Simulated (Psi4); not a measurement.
**BHLYP/def2-TZVPPD run of NH3 (ammonia)**

What is the energy change on altering one bond length of NH3 (ammonia) at BHLYP/def2-TZVPPD? 

The results are computed with Psi4 1.11.

**Measured values to compare with.**

From NIST CCCBDB, for the gas: dipole moment 1.47 D.

How close the calculation comes is told below.

## 1. The molecule

The species is NH3 (4 atoms), meant as a singlet with charge 0. SMILES: `N`. The shape is that of a PBE0-D4/def2-TZVP optimisation.

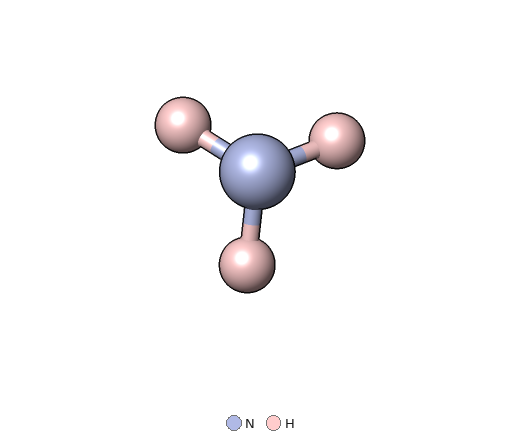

Viewed from a chosen angle; nitrogen light blue, hydrogen pink.

## 2. A single-point energy at BHLYP/def2-TZVPPD

File h3n.xyz:

```xyz
4
H3N
N     -0.069910     0.249470     0.110930
H      0.490470    -0.301820     0.749180
H     -0.887480    -0.301940    -0.118910
H      0.466920     0.354280    -0.741200
```

File run_ase.py:

```python
import numpy as np
from ase.calculators.psi4 import Psi4
from ase.io import read

mol = read('h3n.xyz')
calc = Psi4(atoms=mol, method='bhhlyp', basis='def2-TZVPPD', memory='2200MB', num_threads=1, charge=0, multiplicity=1, label='h3n')
calc.psi4.set_options({'puream': True, 'e_convergence': 1e-09, 'd_convergence': 1e-08, 'scf_type': 'pk', 'dft_radial_points': 99, 'dft_spherical_points': 590})
mol.calc = calc

print(f'energy: {mol.get_potential_energy():.6f} eV')
```

Command:

```bash
$ python run_ase.py
```

h3n.dat:

```text
[...]
  Running in c1 symmetry.
[...]
  Nuclear repulsion =   11.949539011427511
[...]
  Multiplicity = 1
[...]
  Nalpha       = 5
  Nbeta        = 5
[...]
    Number of basis functions: 88
[...]
   @RKS iter   1:   -56.37538960881717   -2.95148e-01   7.40873e-03 ADIIS/DIIS
[...]
   @RKS iter   9:   -56.54880202162363   -2.38032e-12   1.51430e-09 DIIS
[...]
    Orbital Energies [Eh]
    ---------------------
    Doubly Occupied:
       1A    -14.777476     2A     -0.970824     3A     -0.534908
       4A     -0.534903     5A     -0.338589
[...]
  @RKS Final Energy:   -56.54880202162363
   => Energetics <=
    Nuclear Repulsion Energy =             11.9495390114275111
    One-Electron Energy =                 -99.6897651241308722
    Two-Electron Energy =                  35.3539125195480537
    DFT Exchange-Correlation Energy =      -4.1624884284683148
    Empirical Dispersion Energy =           0.0000000000000000
    VV10 Nonlocal Energy =                  0.0000000000000000
    Total Energy =                        -56.5488020216236293
[...]
 Multipole Moments:
 ------------------------------------------------------------------------------------
     Multipole            Electronic (a.u.)      Nuclear  (a.u.)        Total (a.u.)
 ------------------------------------------------------------------------------------
 L = 1.  Multiply by 2.5417464519 to convert [e a0] to [Debye]
 Dipole X            :         -0.0645863            0.2156503            0.1510640
 Dipole Y            :          0.2304568           -0.7695439           -0.5390871
 Dipole Z            :          0.1024756           -0.3421840           -0.2397084
 Magnitude           :                                                    0.6090118
[...]
```

The script printed:

```text
energy: -1538.771281 eV
```

Wall time 17 s (1 thread of Intel Xeon at 2.50GHz (Skylake/Cascade Lake), shared host); peak memory 0.92 GiB.

## 3. The distorted shape at the same level

File h3n.xyz:

```xyz
4
H3N
N     -0.338349     0.197060     0.537033
H      0.222031    -0.354230     1.175283
H     -1.155919    -0.354350     0.307193
H      0.466920     0.354280    -0.741200
```

File calc.py:

```python
import psi4

psi4.set_memory('2200 MB')
psi4.set_num_threads(1)
psi4.set_output_file('psi4.out', False)

with open('h3n.xyz') as f:
    atoms = ''.join(f.readlines()[2:])
m = psi4.geometry('0 1\n' + atoms + 'symmetry c1')

options = {'basis': 'def2-TZVPPD', 'reference': 'rks', 'puream': True, 'e_convergence': 1e-09, 'd_convergence': 1e-08, 'scf_type': 'pk', 'dft_radial_points': 99, 'dft_spherical_points': 590}
psi4.set_options(options)

result, w = psi4.energy('BHHLYP', return_wfn=True)
psi4.oeprop(w, 'DIPOLE', 'LOWDIN_CHARGES', 'WIBERG_LOWDIN_INDICES', title='BHHLYP')
print(f'total energy {result:.8f} hartree = {result * 27.211386:.5f} eV')
```

Command:

```bash
$ python calc.py
```

psi4.out:

```text
[...]
  Running in c1 symmetry.
[...]
  Nuclear repulsion =   10.594475553557427
[...]
  Multiplicity = 1
[...]
  Nalpha       = 5
  Nbeta        = 5
[...]
    Number of basis functions: 88
[...]
   @RKS iter   1:   -56.23494748868234   -3.50806e-01   7.73229e-03 DIIS/ADIIS
[...]
   @RKS iter  11:   -56.45712157586757   -2.11742e-12   1.60330e-09 DIIS
[...]
    Orbital Energies [Eh]
    ---------------------
    Doubly Occupied:
       1A    -14.816164     2A     -0.939217     3A     -0.539312
       4A     -0.440976     5A     -0.336020
[...]
  @RKS Final Energy:   -56.45712157586757
   => Energetics <=
    Nuclear Repulsion Energy =             10.5944755535574267
    One-Electron Energy =                 -97.0188840658129550
    Two-Electron Energy =                  34.0541143249234253
    DFT Exchange-Correlation Energy =      -4.0868273885354673
    Empirical Dispersion Energy =           0.0000000000000000
    VV10 Nonlocal Energy =                  0.0000000000000000
    Total Energy =                        -56.4571215758675677
[...]
 Multipole Moments:
 ------------------------------------------------------------------------------------
     Multipole            Electronic (a.u.)      Nuclear  (a.u.)        Total (a.u.)
 ------------------------------------------------------------------------------------
 L = 1.  Multiply by 2.5417464519 to convert [e a0] to [Debye]
 Dipole X            :         -0.3002327            0.4226627            0.1224300
 Dipole Y            :          0.2066402           -0.7291268           -0.5224866
 Dipole Z            :          0.4765255           -0.6707823           -0.1942568
 Magnitude           :                                                    0.5707163
[...]
```

On the terminal:

```text
total energy -56.45712158 hartree = -1536.27653 eV
```

Run time: 17 s. Hardware: 1 thread of Intel Xeon at 2.50GHz (Skylake/Cascade Lake), shared host; peak memory 0.9 GiB.

## 4. Summary of results

At BHLYP/def2-TZVPPD:

```
                                                         quantity         value
                                        first shape: total energy  -56.54880 Eh
                                       first shape: dipole moment        1.55 D
                                         first shape: HOMO energy      -9.21 eV
                                         first shape: LUMO energy       0.75 eV
                                       first shape: HOMO–LUMO gap       9.97 eV
                                    distorted shape: total energy  -56.45712 Eh
                                   distorted shape: dipole moment        1.45 D
                                     distorted shape: HOMO energy      -9.14 eV
                                     distorted shape: LUMO energy      -0.34 eV
                                   distorted shape: HOMO–LUMO gap       8.81 eV
energy change with the N1–H4 bond stretched from 1.013 to 1.519 Å      2.495 eV
```

With the N1–H4 bond stretched from 1.013 to 1.519 Å the energy rises by 2.49 eV (58 kcal/mol). The first shape isn't relaxed at this level, so the change isn't measured from a minimum. Experiment gives 1.47 D for the dipole moment (NIST CCCBDB), so the computed value is 0.08 D (5 %) too high.
